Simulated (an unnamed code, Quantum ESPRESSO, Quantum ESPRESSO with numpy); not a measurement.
# Quantum ESPRESSO and the unnamed code on the carriers of CaS (Oldhamite), part 3 of 4

How far can the band-edge numbers of CaS (Oldhamite) be trusted? Compute them twice, with different programs.

Quantum ESPRESSO 7.5 and the unnamed code; DFT PBE, scalar-relativistic, plane waves, GBRV ultrasoft pseudopotentials (the session's first sound run).

So far. Step 2 (Ground state, Quantum ESPRESSO): At this level the gap is 2.35 eV on the k-mesh of the self-consistent run, which can miss the band edges. Step 4 (Effective masses, Quantum ESPRESSO): The refined gap is 2.355 eV, within a few meV of the value on the ground-state mesh. The valence top is threefold here, which spin–orbit coupling would split.

The database entry behind the starting cell differs from later determinations by our own check (0.1 to 0.3 % short, probably kX units), so it need not match the best structure at ambient conditions.

## 5. Transport from the interpolated bands, Quantum ESPRESSO

Boltzmann transport with one relaxation time: doping only moves the chemical potential, and τ drops out of the Seebeck and Hall coefficients.

This step: DFT PBE, scalar-relativistic, plane waves, GBRV ultrasoft pseudopotentials (Quantum ESPRESSO with numpy post-processing).

This step gave:

- hole density-of-states mass at 300 K: 1.69 m_e, all valleys
- electron density-of-states mass at 300 K: 1.08 m_e, all valleys; rough where light
- gap used: 2.355 eV

Mean of the diagonal. Table of Seebeck coefficient by n-type doping:

```
n-type doping (cm^-3)  300 K (μV/K)  600 K (μV/K)  900 K (μV/K)
               1.0e17          -702          -793          -846
               1.0e18          -504          -595          -648
               3.0e18          -410          -500          -553
               1.0e19          -308          -397          -450
               3.0e19          -219          -304          -356
               1.0e20          -132          -207          -256
               3.0e20         -71.4          -128          -171
               1.0e21           -33         -65.1         -94.5
```

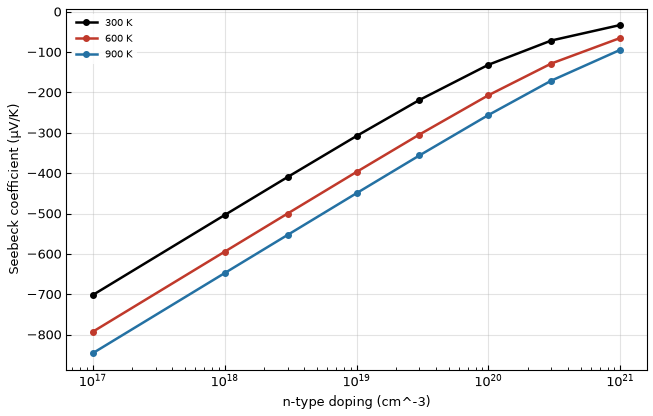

Seebeck coefficient against n-type doping.

Mean of the diagonal. Seebeck coefficient against p-type doping:

```
p-type doping (cm^-3)  300 K (μV/K)  600 K (μV/K)  900 K (μV/K)
               1.0e17           763           855           911
               1.0e18           564           657           713
               3.0e18           470           562           618
               1.0e19           367           459           515
               3.0e19           276           365           421
               1.0e20           181           265           319
               3.0e20           107           179           230
               1.0e21          53.4           102           144
```

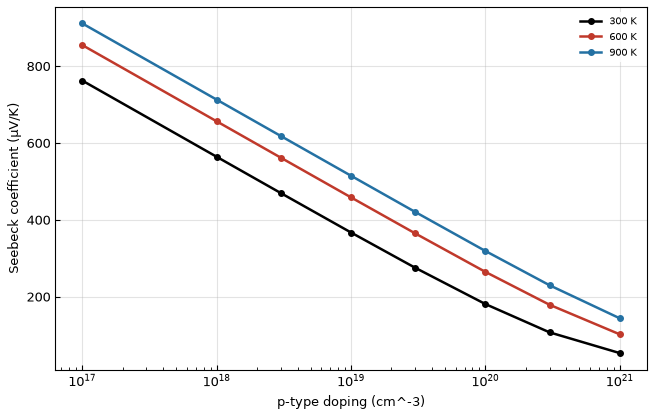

Seebeck coefficient, plotted against p-type doping.

Settings: bands on 20×20×20 points, 1607 star functions (5 a point), sums on 120×120×120; no shift of the gap.

## 6. Deformation potentials, Quantum ESPRESSO

Levels of different cells share no zero. Differences between bands need none; single edges are taken against the potential at the nuclei and a deep semicore band.

Numbers from this step:

```yaml
bulk_modulus: 60.3 GPa
conduction_volume_potential: 5.813 eV, from the deepest semicore band
valence_volume_potential: 3.555 eV, from the deepest semicore band
c11: 131.3 GPa
c12: 24.7 GPa
c44: 33.8 GPa
shear_deformation_potential_b: -0.249 eV (Bir-Pikus, valence band at Γ)
shear_deformation_potential_d: -2.968 eV (Bir-Pikus, valence band at Γ)
u_of_the_x_valleys: 0.546 eV, Herring-Vogt Xi_u of that conduction valley
effective_acoustic_potentials: 5.83, 5.01 eV, electrons and holes, as the scattering model takes them: the volume part, with a shear part where a uniaxial potential or b and d were obtained; below cubic symmetry the r.m.s. over the strain directions that were run, each counted once
volume_deformation_potential_of_the_gap: 2.259 eV, dE_gap/dlnV
pressure_coefficient_of_the_gap: -37.4 meV/GPa
```

Central differences at +-0.01; hydro per unit volume strain; trig: xy = yz = xz; mean over a degenerate set; potential at the nuclei: smooth potential under a Gaussian of 0.2 Å, mean over atoms; neither reference gives absolute potentials. Deformation, by row:

```
strain        band  point  kx (Å⁻¹)  ky (Å⁻¹)  kz (Å⁻¹)  dE/d(strain), from the electrostatic potential at the nuclei (eV)  the same from the deepest semicore band (eV)  lowest branch less the mean (eV)  highest branch less the mean (eV)
 hydro  conduction      X    -1.105         0         0                                                              4.359                                         5.813                                 -                                  -
 hydro     valence      Γ         0         0         0                                                                2.1                                         3.555                                 0                                  0
    zz  conduction      X    -1.105         0         0                                                              4.177                                         5.634                                 -                                  -
    zz  conduction      X         0         0    -1.105                                                              4.724                                          6.18                                 -                                  -
    zz     valence      Γ         0         0         0                                                              2.099                                         3.556                            -0.499                              0.249
  trig  conduction      X    -1.105         0         0                                                             -0.019                                        -0.015                                 -                                  -
  trig     valence      Γ         0         0         0                                                              0.004                                         0.008                            -10.28                               5.14
```

One per cent more volume, by uniform scaling, moves the gap of 2.35 eV by +23 meV.

## 7. Zone-centre phonons and dielectric response, Quantum ESPRESSO

The response to fields and displacements at Γ gives ε∞, the Born charges and the optical modes.

This step: DFT PBE, scalar-relativistic, plane waves, GBRV ultrasoft pseudopotentials (Quantum ESPRESSO 7.5).

ph.in reads:

```
phonons
&INPUTPH
  prefix = 'x'
  outdir = './tmp'
  fildyn = 'g.dyn'
  tr2_ph = 1.0d-16
  epsil  = .true.
/
0.000000000 0.000000000 0.000000000
```

scf.in reads:

```
&CONTROL
  calculation = 'scf'
  prefix      = 'x'
  outdir      = './tmp'
  pseudo_dir  = './pseudo'
  tprnfor     = .true.
  tstress     = .true.
/
&SYSTEM
  ibrav       = 0
  nat         = 2
  ntyp        = 2
  ecutwfc     = 40.0
  ecutrho     = 240.0
  occupations = 'fixed'
  nbnd        = 10
/
&ELECTRONS
  conv_thr         = 1.0d-12
  mixing_beta      = 0.7
  electron_maxstep = 100
/
ATOMIC_SPECIES
 Ca     40.0780  Ca.upf
 S      32.0600  S.upf
CELL_PARAMETERS angstrom
     0.000000000    2.843000000    2.843000000
     2.843000000    0.000000000    2.843000000
     2.843000000    2.843000000    0.000000000
ATOMIC_POSITIONS crystal
 Ca     0.000000000   0.000000000   0.000000000
 S      0.500000000   0.500000000   0.500000000
K_POINTS automatic
 8 8 8 0 0 0
```

The run is started by

```console
> OMP_NUM_THREADS=1 mpirun -n 4 ph.x -nk 4 -in ph.in > ph.out
```

What it wrote:

```text
[banner, memory and clock lines left out]
Program PHONON v.7.5

     ./tmp/x.save/

     IMPORTANT: XC functional enforced from input :
     Exchange-correlation= PBE
                           (   1   4   3   4   0   0   0)
     Any further DFT definition will be discarded
     Please, verify this is what you really want

     G-vector sticks info

     Check: negative core charge=   -0.000001
     Reading collected, re-writing distributed wavefunctions in ./tmp/

     Number and degeneracy of irreps per q-point
       N         xq(1)         xq(2)         xq(3)   N irreps
       1   0.000000000   0.000000000   0.000000000       2
        3   3

     Calculation of q =    0.0000000   0.0000000   0.0000000

     phonons

     bravais-lattice index     =            0
     lattice parameter (alat)  =       7.5979  a.u.
     unit-cell volume          =     310.1396 (a.u.)^3
     number of atoms/cell      =            2
     number of atomic types    =            2
     kinetic-energy cut-off    =      40.0000  Ry
     charge density cut-off    =     240.0000  Ry
     convergence threshold     =      1.0E-16
     beta                      =       0.7000
     number of iterations used =            4
     Exchange-correlation= PBE
                           (   1   4   3   4   0   0   0)

     celldm(1)=    7.59785  celldm(2)=    0.00000  celldm(3)=    0.00000
     celldm(4)=    0.00000  celldm(5)=    0.00000  celldm(6)=    0.00000

     crystal axes: (cart. coord. in units of alat)
               a(1) = (  0.0000  0.7071  0.7071 )
               a(2) = (  0.7071  0.0000  0.7071 )
               a(3) = (  0.7071  0.7071  0.0000 )

     reciprocal axes: (cart. coord. in units 2 pi/alat)
               b(1) = ( -0.7071  0.7071  0.7071 )
               b(2) = (  0.7071 -0.7071  0.7071 )
               b(3) = (  0.7071  0.7071 -0.7071 )

     Atoms inside the unit cell:

     Cartesian axes

     site n.  atom      mass           positions (alat units)
        1  Ca     40.0780   tau(    1) = (    0.00000    0.00000    0.00000  )
        2  S      32.0600   tau(    2) = (    0.70711    0.70711    0.70711  )

     Computing dynamical matrix for
                    q = (   0.0000000   0.0000000   0.0000000 )

     49 Sym.Ops. (with q -> -q+G )

     G cutoff =  350.9401  (  19579 G-vectors)     FFT grid: ( 40, 40, 40)
     G cutoff =  233.9600  (  10657 G-vectors)  smooth grid: ( 32, 32, 32)
     number of k points=    29
                       cart. coord. in units 2pi/alat
        k(    1) = (   0.0000000   0.0000000   0.0000000), wk =   0.0039062
        k(    2) = (   0.0883883   0.0883883  -0.0883883), wk =   0.0312500
        k(    3) = (   0.1767767   0.1767767  -0.1767767), wk =   0.0312500
        k(    4) = (   0.2651650   0.2651650  -0.2651650), wk =   0.0312500
        k(    5) = (  -0.3535534  -0.3535534   0.3535534), wk =   0.0156250
        k(    6) = (   0.1767767   0.0000000   0.0000000), wk =   0.0234375
        k(    7) = (   0.2651650   0.0883883  -0.0883883), wk =   0.0937500
        k(    8) = (   0.3535534   0.1767767  -0.1767767), wk =   0.0937500
        k(    9) = (  -0.2651650  -0.4419417   0.4419417), wk =   0.0937500
        k(   10) = (  -0.1767767  -0.3535534   0.3535534), wk =   0.0937500
        k(   11) = (  -0.0883883  -0.2651650   0.2651650), wk =   0.0937500
        k(   12) = (   0.0000000  -0.1767767   0.1767767), wk =   0.0468750
        k(   13) = (   0.3535534   0.0000000   0.0000000), wk =   0.0234375
        k(   14) = (   0.4419417   0.0883883  -0.0883883), wk =   0.0937500
        k(   15) = (  -0.1767767  -0.5303301   0.5303301), wk =   0.0937500
        k(   16) = (  -0.0883883  -0.4419417   0.4419417), wk =   0.0937500
[...]
k(   22) = (   0.3535534   0.1767767   0.0000000), wk =   0.0937500
        k(   23) = (  -0.2651650  -0.4419417   0.6187184), wk =   0.1875000
        k(   24) = (  -0.1767767  -0.3535534   0.5303301), wk =   0.0937500
        k(   25) = (  -0.1767767  -0.5303301   0.7071068), wk =   0.0937500
        k(   26) = (  -0.0883883  -0.4419417   0.6187184), wk =   0.1875000
        k(   27) = (   0.0000000  -0.3535534   0.5303301), wk =   0.0937500
        k(   28) = (  -0.7071068   0.1767767  -0.0000000), wk =   0.0468750
        k(   29) = (  -0.7071068   0.3535534   0.0000000), wk =   0.0234375

     PseudoPot. # 1 for Ca read from file:
     ./pseudo/Ca.upf
     Pseudo is Ultrasoft + core correction, Zval = 10.0
     Using radial grid of  845 points,  6 beta functions with:
                l(1) =   0
                l(2) =   0
                l(3) =   1
                l(4) =   1
                l(5) =   2
                l(6) =   2
     Q(r) pseudized with  8 coefficients,  rinner =    1.500   1.500   1.500
                                                       1.500   1.500

     PseudoPot. # 2 for S  read from file:
     ./pseudo/S.upf
     Pseudo is Ultrasoft + core correction, Zval =  6.0
     Using radial grid of  907 points,  6 beta functions with:
                l(1) =   0
                l(2) =   0
                l(3) =   1
                l(4) =   1
                l(5) =   2
                l(6) =   2
     Q(r) pseudized with  8 coefficients,  rinner =    1.300   1.300   1.300
                                                       1.300   1.300

     Mode symmetry, O_h (m-3m)  point group:

     Electric field:
     Dielectric constant
     Born effective charges as d Force / d E

     Atomic displacements:
     There are    2 irreducible representations

     Representation     1      3 modes -  To be done

     Representation     2      3 modes -  To be done

     Alpha used in Ewald sum =   2.4000

     Electric Fields Calculation

      thresh= 1.000E-02 alpha_mix =  0.700 |ddv_scf|^2 =  2.308E-07

      thresh= 4.804E-05 alpha_mix =  0.700 |ddv_scf|^2 =  3.103E-08

      thresh= 1.762E-05 alpha_mix =  0.700 |ddv_scf|^2 =  1.080E-09

      thresh= 3.287E-06 alpha_mix =  0.700 |ddv_scf|^2 =  7.200E-11

      thresh= 8.485E-07 alpha_mix =  0.700 |ddv_scf|^2 =  3.627E-13

      thresh= 6.023E-08 alpha_mix =  0.700 |ddv_scf|^2 =  2.199E-15

      thresh= 4.689E-09 alpha_mix =  0.700 |ddv_scf|^2 =  1.294E-16

      thresh= 1.137E-09 alpha_mix =  0.700 |ddv_scf|^2 =  1.201E-18

     End of electric fields calculation

          Dielectric constant in cartesian axis

          (       5.025649305       0.000000000       0.000000000 )
          (      -0.000000000       5.025649305       0.000000000 )
          (       0.000000000       0.000000000       5.025649305 )

          Effective charges (d Force / dE) in cartesian axis without acoustic sum rule applied (asr)

           atom    1  Ca    Mean Z*:        2.36284
      Ex  (        2.36284        0.00000        0.00000 )
      Ey  (        0.00000        2.36284        0.00000 )
      Ez  (       -0.00000        0.00000        2.36284 )
           atom    2  S     Mean Z*:       -2.36500
      Ex  (       -2.36500        0.00000       -0.00000 )
      Ey  (        0.00000       -2.36500       -0.00000 )
      Ez  (       -0.00000       -0.00000       -2.36500 )

          Effective charges Sum: Mean:       -0.00216
             -0.00216        0.00000       -0.00000
              0.00000       -0.00216        0.00000
             -0.00000        0.00000       -0.00216

          Effective charges (d Force / dE) in cartesian axis with asr applied:
           atom    1  Ca    Mean Z*:        2.36392
      E*x (        2.36392        0.00000        0.00000 )
      E*y (        0.00000        2.36392        0.00000 )
      E*z (        0.00000        0.00000        2.36392 )
           atom    2  S     Mean Z*:       -2.36392
      E*x (       -2.36392       -0.00000       -0.00000 )
      E*y (       -0.00000       -2.36392       -0.00000 )
      E*z (       -0.00000       -0.00000       -2.36392 )

     Representation #   1 modes #   1   2   3

     Self-consistent Calculation

      thresh= 1.000E-02 alpha_mix =  0.700 |ddv_scf|^2 =  1.876E-07

      thresh= 4.332E-05 alpha_mix =  0.700 |ddv_scf|^2 =  2.759E-08

      thresh= 1.661E-05 alpha_mix =  0.700 |ddv_scf|^2 =  3.603E-10

      thresh= 1.898E-06 alpha_mix =  0.700 |ddv_scf|^2 =  1.809E-11

      thresh= 4.253E-07 alpha_mix =  0.700 |ddv_scf|^2 =  1.523E-13

      thresh= 3.903E-08 alpha_mix =  0.700 |ddv_scf|^2 =  7.616E-16

      thresh= 2.760E-09 alpha_mix =  0.700 |ddv_scf|^2 =  6.212E-17

     End of self-consistent calculation

     Convergence has been achieved

     Representation #   2 modes #   4   5   6

     Self-consistent Calculation

      thresh= 1.000E-02 alpha_mix =  0.700 |ddv_scf|^2 =  1.172E-06

      thresh= 1.083E-04 alpha_mix =  0.700 |ddv_scf|^2 =  1.717E-07

      thresh= 4.144E-05 alpha_mix =  0.700 |ddv_scf|^2 =  1.152E-09

      thresh= 3.394E-06 alpha_mix =  0.700 |ddv_scf|^2 =  6.506E-11

      thresh= 8.066E-07 alpha_mix =  0.700 |ddv_scf|^2 =  8.852E-13

      thresh= 9.408E-08 alpha_mix =  0.700 |ddv_scf|^2 =  4.124E-15

      thresh= 6.422E-09 alpha_mix =  0.700 |ddv_scf|^2 =  3.254E-16

      thresh= 1.804E-09 alpha_mix =  0.700 |ddv_scf|^2 =  5.920E-19

     End of self-consistent calculation

     Convergence has been achieved

     Number of q in the star =    1
     List of q in the star:
          1   0.000000000   0.000000000   0.000000000

          Dielectric constant in cartesian axis

          (       5.025649305       0.000000000       0.000000000 )
          (      -0.000000000       5.025649305       0.000000000 )
          (       0.000000000       0.000000000       5.025649305 )

          Effective charges (d Force / dE) in cartesian axis without acoustic sum rule applied (asr)

           atom    1  Ca    Mean Z*:        2.36284
      Ex  (        2.36284        0.00000        0.00000 )
      Ey  (        0.00000        2.36284        0.00000 )
      Ez  (       -0.00000        0.00000        2.36284 )
           atom    2  S     Mean Z*:       -2.36500
      Ex  (       -2.36500        0.00000       -0.00000 )
      Ey  (        0.00000       -2.36500       -0.00000 )
      Ez  (       -0.00000       -0.00000       -2.36500 )

          Effective charges Sum: Mean:       -0.00216
             -0.00216        0.00000       -0.00000
              0.00000       -0.00216        0.00000
             -0.00000        0.00000       -0.00216

          Effective charges (d Force / dE) in cartesian axis with asr applied:
           atom    1  Ca    Mean Z*:        2.36392
      E*x (        2.36392        0.00000        0.00000 )
      E*y (        0.00000        2.36392        0.00000 )
      E*z (        0.00000        0.00000        2.36392 )
           atom    2  S     Mean Z*:       -2.36392
      E*x (       -2.36392       -0.00000       -0.00000 )
      E*y (       -0.00000       -2.36392       -0.00000 )
      E*z (       -0.00000       -0.00000       -2.36392 )

     Diagonalizing the dynamical matrix

     q = (    0.000000000   0.000000000   0.000000000 )

 **************************************************************************
     freq (    1) =      -0.202265 [THz] =      -6.746837 [cm-1]
     freq (    2) =      -0.202265 [THz] =      -6.746837 [cm-1]
     freq (    3) =      -0.202265 [THz] =      -6.746837 [cm-1]
     freq (    4) =       6.629058 [THz] =     221.121580 [cm-1]
     freq (    5) =       6.629058 [THz] =     221.121580 [cm-1]
     freq (    6) =       6.629058 [THz] =     221.121580 [cm-1]
 **************************************************************************

     Mode symmetry, O_h (m-3m)  point group:

     freq (   1-   3) =         -6.7  [cm-1]   --> T_1u G_15  G_4- I
     freq (   4-   6) =        221.1  [cm-1]   --> T_1u G_15  G_4- I
```

Numbers from this step:

| Property | Result |
| --- | --- |
| Γ frequencies | -6.75, -6.75, -6.75, 221.1, 221.1, 221.1 cm⁻¹ (negative: imaginary), no sum rule, no LO-TO term |
| Γ symmetry | T_1u G_15 G_4- I, T_1u G_15 G_4- I, T_1u G_15 G_4- I, T_1u G_15 G_4- I, T_1u G_15 G_4- I, T_1u G_15 G_4- I |

ε∞:

```
5.03 0.00 0.00
0.00 5.03 0.00
0.00 0.00 5.03
```

Born charge (rows field, columns displacement), before the sum rule (e), principal values of the symmetric part by kind of site:

```
atom  atoms with these values    low  middle   high   mean
 Ca1                        1   2.36    2.36   2.36   2.36
  S2                        1  -2.37   -2.37  -2.37  -2.37
```

In full for Ca1:

```
2.36 0.00 0.00
0.00 2.36 0.00
0.00 0.00 2.36
```

Normalised displacements of the dynamical-matrix file; no sum rule. Modes at Γ, with each element's share of the kinetic energy (negative means imaginary):

```
mode  frequency (cm⁻¹)          symmetry  Ca %  S %
   1              -6.7  T_1u G_15 G_4- I    55   45
   2              -6.7  T_1u G_15 G_4- I    55   45
   3              -6.7  T_1u G_15 G_4- I    55   45
   4             221.1  T_1u G_15 G_4- I    45   55
   5             221.1  T_1u G_15 G_4- I    45   55
   6             221.1  T_1u G_15 G_4- I    45   55
```

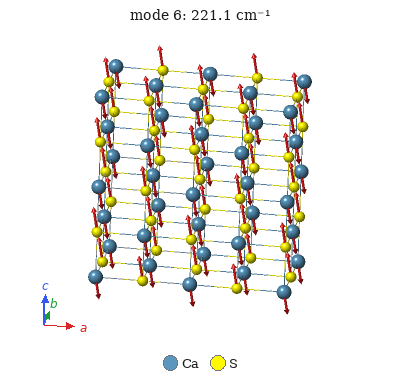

Displacement patterns of mode 6 at Γ; arrows are exaggerated. 2×1×2 conventional cells are drawn. Some periodic images of atoms are drawn too.

(Continued in part 4 of 4.)

[Launcher and loader lines and one remark on files are left out of these logs.]

[Logs are printed without paths, hosts, clocks, repeated set-up lines and the standing remarks that a program may print on its own settings, such as how far it seeks lower states.]

[Hosts, paths, dates, database ids (printed as entryN), source tags and the programs' standing remarks are cut or masked in the printed files.]
